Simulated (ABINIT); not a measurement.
**A GW run on SrTiO3 (Tausonite) in ABINIT, with inputs changed**

Aim: change inputs of a GW run on SrTiO3 (Tausonite) and see what moves.

Method: PBE and many-body steps on it, plane waves, in ABINIT 10.8.3.

## 1. The starting structure

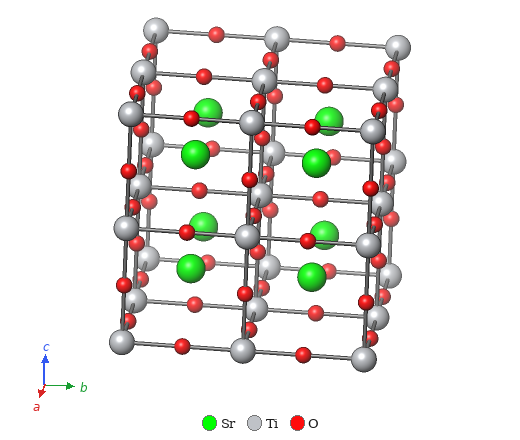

The starting structure, seen slightly off an axis (strontium green, titanium light grey, oxygen red). 2×2×2 cells are drawn. Some periodic images of atoms are drawn too.

The cell and positions come from the Crystallography Open Database and are kept as given unless a step says otherwise.

## 2. Screening, 4×4×4 mesh, 197 bands, screening to 190.5 eV

This step: ABINIT 10.8.3; RPA screening on PBE, plane waves, norm-conserving pseudopotentials.

The RPA dielectric matrix is built and inverted for each q.

File run.abi:

```
acell 3*1.0 Angstrom
rprim 
  3.905280000000 0.000000000000 0.000000000000
  0.000000000000 3.905280000000 0.000000000000
  0.000000000000 0.000000000000 3.905280000000
ntypat 3
znucl 38 22 8
natom 5
typat 1 2 3 3 3
xred 
  0.500000000000 0.500000000000 0.500000000000
  0.000000000000 0.000000000000 0.000000000000
  0.500000000000 0.000000000000 0.000000000000
  0.000000000000 0.500000000000 0.000000000000
  0.000000000000 0.000000000000 0.500000000000
pp_dirpath "pseudos"
pseudos "Sr.upf, Ti.upf, O.upf"
ecut 38
ngkpt 4 4 4
nshiftk 1
shiftk 0 0 0
kptopt 1
chksymbreak 0
istwfk *1
occopt 1
irdwfk 1
optdriver 3
nband 197
ecuteps 7
inclvkb 2
awtr 1
symchi 1
indata_prefix "in"
outdata_prefix "out"
tmpdata_prefix "tmp"
```

The run is started by

```
> OMP_NUM_THREADS=1 mpirun -n 8 abinit run.abi > log
```

Output:

```text
.Version 10.8.3 of ABINIT. v10.8.2 released Aug 2026.

 Symmetries : space group Pm -3 m (#221); Bravais cP (primitive cubic)
[... echo of the input left out ...]
== DATASET  1 ==================================================================
-   mpi_nproc: 8, omp_nthreads: 1 (-1 if OMP is not activated)

--- !DatasetInfo
iteration_state: {dtset: 1, }
dimensions: {natom: 5, nkpt: 10, mband: 197, nsppol: 1, nspinor: 1, nspden: 1, mpw: 4632, }
cutoff_energies: {ecut:  38.0, pawecutdg:  -1.0, }
electrons: {nelect:   4.00000000E+01, charge:   0.00000000E+00, occopt:   1.00000000E+00, tsmear:   1.00000000E-02, }

 SCREENING: Calculation of the susceptibility and dielectric matrices

 Based on a program developped by R.W. Godby, V. Olevano, G. Onida, and L. Reining.
 Incorporated in ABINIT by V. Olevano, G.-M. Rignanese, and M. Torrent.
.Using double precision arithmetic ; gwpc =  8

[... cell and pseudopotentials left out ...]
--------------------------------------------------------------------------------

 ==== K-mesh for the wavefunctions ====
 Number of points in the irreducible wedge :    10
[... list of points left out ...]
 Together with 48 symmetry operations and time-reversal symmetry
 yields    64 points in the full Brillouin Zone.

 ==== Q-mesh for the screening function ====
 Number of points in the irreducible wedge :    10
[... list of points left out ...]
 Together with 48 symmetry operations and time-reversal symmetry
 yields    64 points in the full Brillouin Zone.

 setmesh: FFT mesh size selected  =    30x   30x   30
          total number of points  =        27000

 vcoul_init : cutoff-mode = AUXILIARY_FUNCTION
 q-points for optical limit:   1
     1)      0.000010    0.000020    0.000030

- screening: taking advantage of time-reversal symmetry
- Maximum band index for partially occupied states nbvw = 20
- Remaining bands to be divided among processors   nbcw = 177
- Number of bands treated by each node ~22

 Number of electrons calculated from density =   40.0000; Expected =   40.0000
 average of density, n =  0.099519
 r_s =    1.3387
 omega_plasma =   30.4305 [eV]

 calculating chi0 at frequencies [eV] :
  1    0.000000E+00    0.000000E+00
  2    0.000000E+00    3.043050E+01

--------------------------------------------------------------------------------
  q-point number  1        q = ( 0.000000, 0.000000, 0.000000) [r.l.u.]
--------------------------------------------------------------------------------
[... chi0 elements left out ...]
 For q-point:  0.000010 0.000020 0.000030
  dielectric constant =   6.3915
  dielectric constant without local fields =   6.7756

  Average fulfillment of the sum rule on Im[epsilon] for q-point    1 :     75.07  [%]
[... wings left out ...]
  q-point number  2        q = ( 0.250000, 0.000000, 0.000000) [r.l.u.]
--------------------------------------------------------------------------------
[... chi0 elements left out ...]
  Average fulfillment of the sum rule on Im[epsilon] for q-point    2 :     83.03  [%]

 [... 8 further q-points ...]
```

Run time: 82 s. Hardware: 8 MPI ranks of Arm Neoverse V2, shared host; peak memory 2.4 GiB; 11 min of CPU time.

This step gave:

* ε∞ with local fields, on this mesh, along the program's q direction: 6.391
* the same without local fields: 6.776
* plasma frequency: 30.43 eV
* plane waves in the screening matrix: 365

Local fields lower ε∞ by 6 %. On a Γ-centred mesh this coarse the value itself is usually too large, while a short band sum pulls it down.

## 3. Base

The self-energy is evaluated for the states that the input lists, and the levels follow from it, in one-shot runs by the linearised quasiparticle equation.

This step: G0W0 on PBE, plane waves, norm-conserving pseudopotentials.

Edit run.abi of step 2 so:

```diff
@@ -26,8 +26,17 @@
 irdwfk 1
-optdriver 3
+optdriver 4
 nband 197
+gwcalctyp 0
+ecutsigx 38
+symsigma 1
+nkptgw 2
+kptgw 
+  0.5000000000 0.5000000000 0.5000000000
+  0.0000000000 0.0000000000 0.0000000000
+bdgw 
+  18 23
+  18 23
 ecuteps 7
-inclvkb 2
-awtr 1
-symchi 1
+irdscr 1
+ppmodel 1
 indata_prefix "in"
```

Output:

```text
.Version 10.8.3 of ABINIT. v10.8.2 released Aug 2026.

 Symmetries : space group Pm -3 m (#221); Bravais cP (primitive cubic)
[... echo of the input left out ...]
== DATASET  1 ==================================================================
-   mpi_nproc: 8, omp_nthreads: 1 (-1 if OMP is not activated)

--- !DatasetInfo
iteration_state: {dtset: 1, }
dimensions: {natom: 5, nkpt: 10, mband: 197, nsppol: 1, nspinor: 1, nspden: 1, mpw: 4632, }
cutoff_energies: {ecut:  38.0, pawecutdg:  -1.0, }
electrons: {nelect:   4.00000000E+01, charge:   0.00000000E+00, occopt:   1.00000000E+00, tsmear:   1.00000000E-02, }

 SIGMA: Calculation of the GW corrections

 Based on a program developped by R.W. Godby, V. Olevano, G. Onida, and L. Reining.
 Incorporated in ABINIT by V. Olevano, G.-M. Rignanese, and M. Torrent.
.Using double precision arithmetic ; gwpc =  8

[... cell and pseudopotentials left out ...]
--------------------------------------------------------------------------------

 ==== K-mesh for the wavefunctions ====
 Number of points in the irreducible wedge :    10
[... list of points left out ...]
 Together with 48 symmetry operations and time-reversal symmetry
 yields    64 points in the full Brillouin Zone.

 ==== Q-mesh for screening function ====
 Number of points in the irreducible wedge :    10
[... list of points left out ...]
 Together with 48 symmetry operations and time-reversal symmetry
 yields    64 points in the full Brillouin Zone.

 vcoul_init : cutoff-mode = AUXILIARY_FUNCTION
 q-points for optical limit:   1
     1)      0.000010    0.000020    0.000030
 setmesh: FFT mesh size selected  =    45x   45x   45
          total number of points  =        91125

 Number of electrons calculated from density =   40.0000; Expected =   40.0000
 average of density, n =  0.099519
 r_s =    1.3387
 omega_plasma =   30.4305 [eV]

 === KS Band Gaps ===
  >>>> For spin  1
   Minimum direct gap =   2.2628 [eV], located at k-point      :   0.0000  0.0000  0.0000
   Fundamental gap    =   1.9077 [eV], Top of valence bands at :   0.5000  0.5000  0.5000
                                       Bottom of conduction at :   0.0000  0.0000  0.0000
 SIGMA fundamental parameters:
 PLASMON POLE MODEL  1
 number of plane-waves for SigmaX                 4457
 number of plane-waves for SigmaC and W            365
 number of plane-waves for wavefunctions          4457
 number of bands                                   197
 number of independent spin polarizations            1
 number of spinorial components                      1
 number of k-points in IBZ                          10
 number of q-points in IBZ                          10
 number of symmetry operations                      48
 number of k-points in BZ                           64
 number of q-points in BZ                           64
 number of frequencies for dSigma/dE                 9
 frequency step for dSigma/dE [eV]                0.25
 number of omega for Sigma on real axis              0
 max omega for Sigma on real axis  [eV]           0.00
 zcut for avoiding poles [eV]                     0.10

 EPSILON^-1 parameters (SCR file):
 dimension of the eps^-1 matrix on file            365
 dimension of the eps^-1 matrix used               365
 number of plane-waves for wavefunctions          4457
 number of bands                                   197
 number of q-points in IBZ                          10
 number of frequencies                               2
 number of real frequencies                          1
 number of imag frequencies                          1

 matrix elements of self-energy operator (all in [eV])

 Perturbative Calculation

--- !SelfEnergy_ee
iteration_state: {dtset: 1, }
kpoint     : [   0.500,    0.500,    0.500, ]
spin       : 1
KS_gap     :    4.517
QP_gap     :    6.363
Delta_QP_KS:    1.846
data: !SigmaeeData |
     Band     E0 <VxcDFT>   SigX SigC(E0)      Z dSigC/dE  Sig(E)    E-E0       E
       18   6.925 -20.195 -25.189   4.746   0.767  -0.305 -20.384  -0.190   6.736
       19   6.925 -20.195 -25.189   4.746   0.767  -0.305 -20.384  -0.190   6.736
       20   6.925 -20.195 -25.189   4.746   0.767  -0.305 -20.384  -0.190   6.736
       21  11.442 -21.983 -12.959  -6.731   0.722  -0.385 -20.327   1.656  13.098
       22  11.442 -21.983 -12.959  -6.731   0.722  -0.385 -20.327   1.656  13.098
       23  11.442 -21.983 -12.959  -6.731   0.722  -0.385 -20.327   1.656  13.098

--- !SelfEnergy_ee
iteration_state: {dtset: 1, }
kpoint     : [   0.000,    0.000,    0.000, ]
spin       : 1
KS_gap     :    2.263
QP_gap     :    3.853
Delta_QP_KS:    1.590
data: !SigmaeeData |
     Band     E0 <VxcDFT>   SigX SigC(E0)      Z dSigC/dE  Sig(E)    E-E0       E
[...]
21   8.833 -18.883 -11.450  -5.663   0.781  -0.281 -17.500   1.382  10.215
       22   8.833 -18.883 -11.450  -5.663   0.781  -0.281 -17.500   1.382  10.215
       23   8.833 -18.883 -11.450  -5.663   0.781  -0.281 -17.500   1.382  10.215

== END DATASET(S) ==============================================================
================================================================================

 -outvars: echo values of variables after computation  --------
           etotal      0.0000000000E+00
            nband         197
             nkpt          10
          spgroup         221
 [... the other variables as echoed above ...]

 Calculation completed.
```

Run time: 19 s. Hardware: 8 MPI ranks; peak memory 2.4 GiB; 2.5 min of CPU time.

This step gave:

```
G0W0 gap on the points computed              : 3.479 eV
starting gap on the mesh                     : 1.908 eV
k of the valence top                         : 0.5, 0.5, 0.5
k of the conduction bottom                   : 0, 0, 0
Z at the valence top                         : 0.767
Z at the conduction bottom                   : 0.781
least direct G0W0 gap on the computed points : 3.852 eV
```

The gap on the mesh goes from 1.91 eV to 3.48 eV, a correction of +1.57 eV.

## 4. Coulomb singularity

Edit run.abi of step 3 so:

```diff
@@ -41,2 +41,3 @@
 ppmodel 1
+gw_icutcoul 0
 indata_prefix "in"
```

Output:

```text
.Version 10.8.3 of ABINIT. v10.8.2 released Aug 2026.

 Symmetries : space group Pm -3 m (#221); Bravais cP (primitive cubic)
[... echo of the input left out ...]
== DATASET  1 ==================================================================
-   mpi_nproc: 8, omp_nthreads: 1 (-1 if OMP is not activated)

--- !DatasetInfo
iteration_state: {dtset: 1, }
dimensions: {natom: 5, nkpt: 10, mband: 197, nsppol: 1, nspinor: 1, nspden: 1, mpw: 4632, }
cutoff_energies: {ecut:  38.0, pawecutdg:  -1.0, }
electrons: {nelect:   4.00000000E+01, charge:   0.00000000E+00, occopt:   1.00000000E+00, tsmear:   1.00000000E-02, }

 SIGMA: Calculation of the GW corrections

 Based on a program developped by R.W. Godby, V. Olevano, G. Onida, and L. Reining.
 Incorporated in ABINIT by V. Olevano, G.-M. Rignanese, and M. Torrent.
.Using double precision arithmetic ; gwpc =  8

[... cell and pseudopotentials left out ...]
--------------------------------------------------------------------------------

 ==== K-mesh for the wavefunctions ====
 Number of points in the irreducible wedge :    10
[... list of points left out ...]
 Together with 48 symmetry operations and time-reversal symmetry
 yields    64 points in the full Brillouin Zone.

 ==== Q-mesh for screening function ====
 Number of points in the irreducible wedge :    10
[... list of points left out ...]
 Together with 48 symmetry operations and time-reversal symmetry
 yields    64 points in the full Brillouin Zone.

 === Spherical cutoff ===

  Cutoff radius .........    18.3125 [Bohr]
  Volume of the sphere ..   25723.68 [Bohr^3]
 q-points for optical limit:   1
     1)      0.000010    0.000020    0.000030
 setmesh: FFT mesh size selected  =    45x   45x   45
          total number of points  =        91125

[...]
number of omega for Sigma on real axis              0
 max omega for Sigma on real axis  [eV]           0.00
 zcut for avoiding poles [eV]                     0.10

 EPSILON^-1 parameters (SCR file):
 dimension of the eps^-1 matrix on file            365
 dimension of the eps^-1 matrix used               365
 number of plane-waves for wavefunctions          4457
 number of bands                                   197
 number of q-points in IBZ                          10
 number of frequencies                               2
 number of real frequencies                          1
 number of imag frequencies                          1

 matrix elements of self-energy operator (all in [eV])

 Perturbative Calculation

--- !SelfEnergy_ee
iteration_state: {dtset: 1, }
kpoint     : [   0.500,    0.500,    0.500, ]
spin       : 1
KS_gap     :    4.517
QP_gap     :    6.700
Delta_QP_KS:    2.183
data: !SigmaeeData |
     Band     E0 <VxcDFT>   SigX SigC(E0)      Z dSigC/dE  Sig(E)    E-E0       E
       18   6.925 -20.195 -25.201   4.579   0.776  -0.289 -20.526  -0.332   6.594
       19   6.925 -20.195 -25.201   4.579   0.776  -0.289 -20.526  -0.332   6.594
       20   6.925 -20.195 -25.201   4.579   0.776  -0.289 -20.526  -0.332   6.594
[...]
--- !SelfEnergy_ee
iteration_state: {dtset: 1, }
kpoint     : [   0.000,    0.000,    0.000, ]
spin       : 1
KS_gap     :    2.263
QP_gap     :    4.139
Delta_QP_KS:    1.876
data: !SigmaeeData |
     Band     E0 <VxcDFT>   SigX SigC(E0)      Z dSigC/dE  Sig(E)    E-E0       E
[...]
22   8.833 -18.883 -11.478  -5.469   0.788  -0.269 -17.358   1.525  10.358
       23   8.833 -18.883 -11.478  -5.469   0.788  -0.269 -17.358   1.525  10.358

== END DATASET(S) ==============================================================
================================================================================

 -outvars: echo values of variables after computation  --------
           etotal      0.0000000000E+00
            nband         197
             nkpt          10
          spgroup         221
 [... the other variables as echoed above ...]

 Calculation completed.
```

The job ended after 19 s (8 MPI ranks; peak memory 2.4 GiB).

Numbers from this step:

* G0W0 gap on the points computed: 3.764 eV
* starting gap on the mesh: 1.908 eV
* k of the valence top: 0.5, 0.5, 0.5
* k of the conduction bottom: 0, 0, 0
* Z at the valence top: 0.776
* Z at the conduction bottom: 0.788
* least direct G0W0 gap on the computed points: 4.139 eV

Against G0W0 in ABINIT (4×4×4 mesh, 197 bands, screening to 190.5 eV, Godby-Needs plasmon pole), the gap moves by +0.285 eV.

## 5. Side by side

Times are wall times on 8 MPI ranks of Arm Neoverse V2, shared host, good to a factor of about two. A run's time includes the screening step that it read.

```csv
run,mesh,bands,screening cutoff (eV),DFT gap (eV),gap on the mesh (eV),direct (eV),ε∞ used,time
base,4×4×4,197,190.5,1.908,3.479,3.852,6.39,1.7 min
Coulomb singularity,4×4×4,197,190.5,1.908,3.764,4.139,6.39,1.7 min
```

## 6. Summary of results

- base: 3.479 eV
- Coulomb singularity: 3.764 eV
- known limits: not at the basis limit; no spin-orbit coupling; coarse k mesh

In words: Coulomb singularity: +0.285 eV against base (keys changed: gw_icutcoul). Bands and cutoff are finite, so the gap is not at the basis limit. The miss can reach some tenths of an eV and take either sign; the mesh is an error of its own. In the G0W0 runs levels were corrected at 2 k points alone, so a gap called «on the mesh» is the least over those, and an edge elsewhere would be missed. The 4×4×4 mesh is coarse for this cell, which bears on the long-range parts of exchange and screening. This is the ideal cubic cell; many perovskites, halides above all, are cubic only on average, and local tilts or off-centring can widen the gap. The many-body steps are scalar-relativistic: spin-orbit coupling is not in them.

[Paths, hosts, dates, memory and timing lines, banners, echoed tables and standing remarks are left out of the program output.]

[Logs are printed without paths, hosts, clocks, repeated set-up lines and the standing remarks that a program may print on its own settings, such as how far it seeks lower states.]

[Runs of the session that timed out or met a known fault of the program may be left out.]

[Hosts, paths, dates, database ids (printed as entryN), source tags and the programs' standing remarks are cut or masked in the printed files.]

[G0W0 gaps are taken among the corrected bands and points alone; a level outside them can change the order at an edge.]

[Where the unnamed code stands beside ABINIT at settings called matched, ABINIT's density can come from a denser mesh and the files from another edition; pairs whose starting gaps differed by over 0.03 eV were left out, so agreement reads better than it is.]
